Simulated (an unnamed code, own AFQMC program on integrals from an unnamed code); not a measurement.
# ZrC+ (doublet): quantum Monte Carlo beside coupled cluster at distance Zr1–C2 = 2.376 Å, def2-TZVP, part 2 of 2

unnamed code, Gaussian basis, and an in-house AFQMC program on its integrals; all values are calculated; def2-TZVP, frozen cores. Earlier steps stand in the parts before.

## 7. B3LYP (unrestricted)

Input file in.yaml:

```yaml
crystal:
  periodic: [false, false, false]
  atoms:
    - {symbol: Zr, position_ang: [0.000000, 0.000000, 0.000000]}
    - {symbol: C, position_ang: [0.000000, 0.000000, 2.376000]}
basis:
  gaussian: {orbitals: def2-TZVP}
total_charge: 1
magnetization: {spin_polarized: true, initial_magnetization: 1}
hamiltonian: {xc: {name: B3LYP}}
```

Command:

```
dft run in.yaml --threads 1 --pin off --events-out ev --progress --plain --max-ram 8192MiB --backend cpu
```

What it wrote (excerpt; [...] marks lines left out):

```text
Functional definition: B3LYP
  name "B3LYP"
  cite "Stephens, Devlin, Chabalowski & Frisch, J. Phys. Chem. 98, 11623 (1994) doi:10.1021/j100096a001"
  cite "Becke, Phys. Rev. A 38, 3098 (1988) doi:10.1103/PhysRevA.38.3098"
  cite "Lee, Yang & Parr, Phys. Rev. B 37, 785 (1988) doi:10.1103/PhysRevB.37.785"
  cite "Vosko, Wilk & Nusair, Can. J. Phys. 58, 1200 (1980) doi:10.1139/p80-159"
[...]
535 factors; their error is unknown
[...]
mean field -2302.78582446 eV, -84.6258181646 hartree, gradient 7.8e-6 eV, S^2 2.469894; 23 other end points of the search recorded, 0 dependent functions left out
reference -2302.78601569 eV, -84.6258251922 hartree; 9, 8 occupied and 62, 63 virtual orbitals, 535 factors
Total energy: -2302.78601569 eV, -84.6258251922 hartree
```

Wall time 91 s (1 thread of AMD EPYC 7R13 (Zen 3), shared host); peak memory 1.6 GiB.

From the report: ⟨S²⟩ of the determinant 2.470 (pure doublet: 0.75). The determinant is far from a pure spin state, so its energy mixes those of several spin states (harmless only where they are near-degenerate, as at dissociation).

## 8. wB97M-V (unrestricted)

in.yaml, as its differences from that of step 7:

```diff
@@ -9,2 +9,3 @@
 magnetization: {spin_polarized: true, initial_magnetization: 1}
-hamiltonian: {xc: {name: B3LYP}}
+hamiltonian: {xc: {name: wB97M-V}}
+output: {orbitals: {seedname: orbitals}}
```

The command is unchanged.

What it wrote (excerpt; [...] marks lines left out):

```text
Functional definition: wB97M-V
  name "wB97M-V"
  cite "Mardirossian & Head-Gordon, J. Chem. Phys. 144, 214110 (2016) doi:10.1063/1.4952647"
  cite "Becke, J. Chem. Phys. 107, 8554 (1997) doi:10.1063/1.475007"
  cite "Vydrov & Van Voorhis, J. Chem. Phys. 133, 244103 (2010) doi:10.1063/1.3521275"
  # Of w^i u^j: cxij and so on, Table III.
[...]
  gx(w, u) = 1 - cx + cx01*u + cx10*w
  gss(w, u) = css00 + css04*u^4 + css10*w + css20*w^2 + css43*w^4*u^3
  gos(w, u) = cos00 + cos10*w + (cos20 + cos21*u)*w^2 + (cos60 + cos61*u)*w^6
[...]
      + integral(e_c_pw_mod_opposite_spin*gos(b97_w_opposite, b97_u_opposite)) + vv10(b, c)
532 factors; their error is unknown
135 factors; integrals over basis functions are off by at most 6.2e-5 eV
[...]
mean field -2299.72207405 eV, -84.5132274136 hartree, gradient 8.9e-6 eV, S^2 2.408138; 19 other end points of the search recorded, 0 dependent functions left out
reference -2299.72211193 eV, -84.5132288059 hartree; 9, 8 occupied and 62, 63 virtual orbitals, 532 factors
Total energy: -2299.72211193 eV, -84.5132288059 hartree
```

Run time: 3.1 min. Hardware: 1 thread of AMD EPYC 7R13 (Zen 3), shared host; peak memory 1.6 GiB.

From the report: ⟨S²⟩ of the determinant 2.408 (pure doublet: 0.75). The determinant is far from a pure spin state, so its energy mixes those of several spin states (harmless only where they are near-degenerate, as at dissociation).

## 9. B2PLYP (unrestricted)

in.yaml, as its differences from that of step 8:

```diff
@@ -9,3 +9,3 @@
 magnetization: {spin_polarized: true, initial_magnetization: 1}
-hamiltonian: {xc: {name: wB97M-V}}
-output: {orbitals: {seedname: orbitals}}
+hamiltonian: {xc: {name: B2PLYP}}
+correlation: {electrons: outside_noble_gas}
```

Same command.

What it wrote (excerpt; [...] marks lines left out):

```text
Functional definition: B2PLYP
  name "B2PLYP"
  cite "Grimme, J. Chem. Phys. 124, 034108 (2006) doi:10.1063/1.2148954"
  cite "Becke, Phys. Rev. A 38, 3098 (1988) doi:10.1103/PhysRevA.38.3098"
  cite "Lee, Yang & Parr, Phys. Rev. B 37, 785 (1988) doi:10.1103/PhysRevB.37.785"
[...]
561 factors; integrals over basis functions are off by at most 8.1e-4 eV
[...]
mean field -2296.08428278 eV, -84.3795410502 hartree, gradient 1.2e-7 eV, S^2 2.526572; 21 other end points of the search recorded, 0 dependent functions left out
5 core orbitals not correlated: weight in the atoms' cores, before any rotation towards them, 0.999 or more for the frozen orbitals, at most 0.001 for the correlated occupied ones
reference -2296.08440687 eV, -84.3795456106 hartree; 4, 3 occupied and 62, 63 virtual orbitals, 561 factors
second order -4.15274160 eV of doubles, -0.00000000 eV of singles
Total energy: -2297.20564710 eV, -84.4207504291 hartree
```

Run time: 1.8 min. Hardware: 1 thread of AMD EPYC 7R13 (Zen 3), shared host; peak memory 1.6 GiB.

From the report: ⟨S²⟩ of the determinant 2.527 (pure doublet: 0.75). The determinant is far from a pure spin state, so its energy mixes those of several spin states (harmless only where they are near-degenerate, as at dissociation).

## 10. Phaseless AFQMC, CISD trial on UHF

It reads the integrals that the CCSD(T) run on this determinant wrote.

Command:

```
afqmc ham --method phaseless --trial cisd --walkers 4000 --populations 20 --least-time 60 --time-step 0.005 --steps-per-block 50 --equilibration-blocks 40 --max-blocks 4000 --target-error 0.00032 --factor-cut 1e-05 --start spin_pure --seed 2012 --release-times 0.24,0.5,1,1.5 --release-step 0.02 --release-every 3 --taylor-order 6
```

What it wrote:

```text
orbitals 66  electrons 4 3  factors 491 of 561
reference energy -83.99275843 Eh
CCSD correlation -0.13050407 Eh in 30 cycles, weight of the determinant in the CISD state 0.8387
energy of the start -84.089775 Eh
 block  time / (1/Eh)  mean weight  energy / Eh
     1     0.250  1.0002  -84.106136
     2     0.500  0.9999  -84.116521
     3     0.750  0.9999  -84.122948
     4     1.000  0.9999  -84.127158
     5     1.250  0.9999  -84.130471
     6     1.500  0.9999  -84.131688
     7     1.750  1.0004  -84.133838
     8     2.000  0.9999  -84.135373
     9     2.250  0.9999  -84.136153
    10     2.500  0.9999  -84.136560
    11     2.750  1.0002  -84.137071
    13     3.250  1.0000  -84.138089
    15     3.750  1.0000  -84.137853
    17     4.250  1.0000  -84.139489
    19     4.750  1.0000  -84.140022
    21     5.250  1.0003  -84.139930
    23     5.750  1.0001  -84.139119
    25     6.250  0.9999  -84.139868
    27     6.750  1.0001  -84.138718
    29     7.250  0.9998  -84.139524
    31     7.750  0.9999  -84.137890
    33     8.250  0.9999  -84.137563
    35     8.750  1.0000  -84.138047
    37     9.250  1.0001  -84.139531
    39     9.750  1.0000  -84.141077
    41    10.250  1.0000  -84.137220
    43    10.750  1.0002  -84.137436
    45    11.250  1.0001  -84.136819
    47    11.750  0.9996  -84.135036
    49    12.250  0.9996  -84.135815
    51    12.750  1.0002  -84.135516
    53    13.250  0.9998  -84.135996
    55    13.750  0.9999  -84.135387
    57    14.250  1.0003  -84.135149
    59    14.750  0.9999  -84.136173
    61    15.250  1.0001  -84.136294
    63    15.750  1.0002  -84.134230
    65    16.250  0.9997  -84.134917
    67    16.750  0.9994  -84.135414
    69    17.250  0.9999  -84.135009
    71    17.750  0.9994  -84.134321
    73    18.250  1.0003  -84.134385
    75    18.750  0.9996  -84.136222
    77    19.250  0.9992  -84.136271
    79    19.750  1.0005  -84.134184
    81    20.250  1.0002  -84.136919
    83    20.750  0.9994  -84.136153
    85    21.250  0.9997  -84.135384
    87    21.750  1.0002  -84.134892
    89    22.250  1.0001  -84.135070
error from the spread of 20 populations
released: time / (1/Eh)  energy / Eh  error  mean overlap
  0.24  -84.136385  0.000286  0.9975
  0.50  -84.137029  0.000334  0.9951
  1.00  -84.137719  0.000287  0.9920
  1.50  -84.133189  0.006093  0.9855
energy -84.135533 +/- 0.000267 Eh
```

Hardware: 1 × NVIDIA H100 80GB HBM3 with 2 threads of AMD EPYC 7R13 (Zen 3), shared host.

Energy -2289.4445 ± 0.0073 eV. Caveats: constraint bias not in the error; large difference.

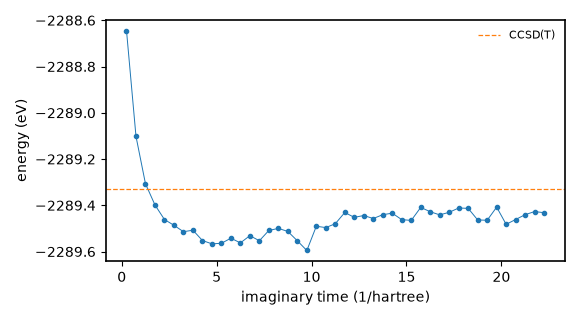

Block energies along the walk.

## 11. Phaseless AFQMC, single-determinant trial on UHF

It reads the integrals that the CCSD(T) run on this determinant wrote.

Command:

```
afqmc ham --method phaseless --trial hf --walkers 4000 --populations 20 --least-time 40 --time-step 0.005 --steps-per-block 20 --equilibration-blocks 160 --max-blocks 4000 --target-error 0.0016 --factor-cut 1e-05 --start spin_pure --seed 7934 --taylor-order 6
```

What it wrote:

```text
orbitals 66  electrons 4 3  factors 491 of 561
reference energy -83.99275843 Eh
CCSD correlation -0.13050407 Eh in 30 cycles, weight of the determinant in the CISD state 0.8387
energy of the start -83.999084 Eh
 block  time / (1/Eh)  mean weight  energy / Eh
     1     0.100  1.0007  -84.028478
     2     0.200  1.0008  -84.050723
     3     0.300  1.0009  -84.066875
     4     0.400  1.0007  -84.079826
     5     0.500  1.0009  -84.090702
     6     0.600  1.0005  -84.099348
     7     0.700  1.0003  -84.107050
     8     0.800  1.0005  -84.112432
     9     0.900  1.0001  -84.116978
    10     1.000  1.0003  -84.121887
    13     1.300  1.0002  -84.132520
    19     1.900  1.0002  -84.142201
    25     2.500  1.0002  -84.145637
    31     3.100  0.9997  -84.148273
    37     3.700  1.0001  -84.145849
    43     4.300  1.0002  -84.143098
    49     4.900  1.0003  -84.144824
    55     5.500  1.0000  -84.147973
    61     6.100  1.0001  -84.145097
    67     6.700  0.9997  -84.146876
    73     7.300  0.9996  -84.145732
    79     7.900  1.0003  -84.140086
    85     8.500  1.0002  -84.135323
    91     9.100  1.0003  -84.138608
    97     9.700  0.9999  -84.139837
   103    10.300  0.9996  -84.147664
   109    10.900  0.9995  -84.138540
   115    11.500  1.0002  -84.139550
   121    12.100  1.0001  -84.145343
   127    12.700  0.9995  -84.138461
   133    13.300  1.0001  -84.139761
   139    13.900  0.9999  -84.135198
   145    14.500  1.0002  -84.137313
   151    15.100  0.9998  -84.137156
   157    15.700  1.0002  -84.138572
   163    16.300  1.0000  -84.140417
   169    16.900  0.9999  -84.141037
   175    17.500  1.0000  -84.135564
   181    18.100  0.9997  -84.135375
   187    18.700  1.0003  -84.132607
   193    19.300  1.0003  -84.138683
   199    19.900  0.9999  -84.135706
   205    20.500  1.0000  -84.128692
   211    21.100  1.0001  -84.136931
   217    21.700  0.9995  -84.133334
   223    22.300  1.0000  -84.133201
   229    22.900  1.0000  -84.135008
   235    23.500  0.9996  -84.134864
error from the spread of 20 populations
energy -84.135763 +/- 0.000649 Eh
```

Energy -2289.4508 ± 0.0177 eV. Caveats: constraint bias not in the error; large difference.

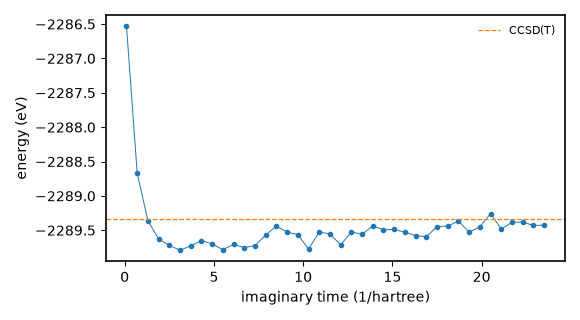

Block energies along the walk.

## 12. AFQMC on the ladder

On the UHF determinant, counted from CCSDT(Q) (a yardstick, not exact):

| level | energy (eV) | from CCSDT(Q) (kJ/mol) | statistical error (kJ/mol) |
| --- | --- | --- | --- |
| HF | -2285.5594 | +378.0 |  |
| MP2 | -2288.4219 | +101.8 |  |
| CCSD | -2289.1106 | +35.4 |  |
| CCSD(T) | -2289.3297 | +14.2 |  |
| CCSDT(Q) | -2289.4770 | 0.0 |  |
| Phaseless AFQMC, CISD trial, step 0.005, 4000 walkers | -2289.4445 | +3.1 | 0.7 |
| Phaseless AFQMC, single-determinant trial, step 0.005, 4000 walkers | -2289.4508 | +2.5 | 1.7 |

The functionals' totals stand on their own zeros and serve differences with other points: PBE -2301.209 eV; r2SCAN -2302.443 eV; PBE0 -2300.716 eV; B3LYP -2302.786 eV; wB97M-V -2299.722 eV; B2PLYP -2297.206 eV.

## 13. What came out

What follows sums up all 2 parts.

```
                                                      quantity              value
                                  CCSD(T) on UHF from CCSDT(Q)       +14.2 kJ/mol
              Phaseless AFQMC, CISD trial on UHF from CCSDT(Q)  +3.1 ± 0.7 kJ/mol
Phaseless AFQMC, single-determinant trial on UHF from CCSDT(Q)  +2.5 ± 1.7 kJ/mol
```

In words: On UHF the phaseless walk with the CISD trial lies +3.1 kJ/mol from CCSDT(Q), 4 times its error bar. Error bars are statistical and leave out the constraint, the time step and what remains of the start. Zr carries a core potential, and spin-orbit coupling is left out.
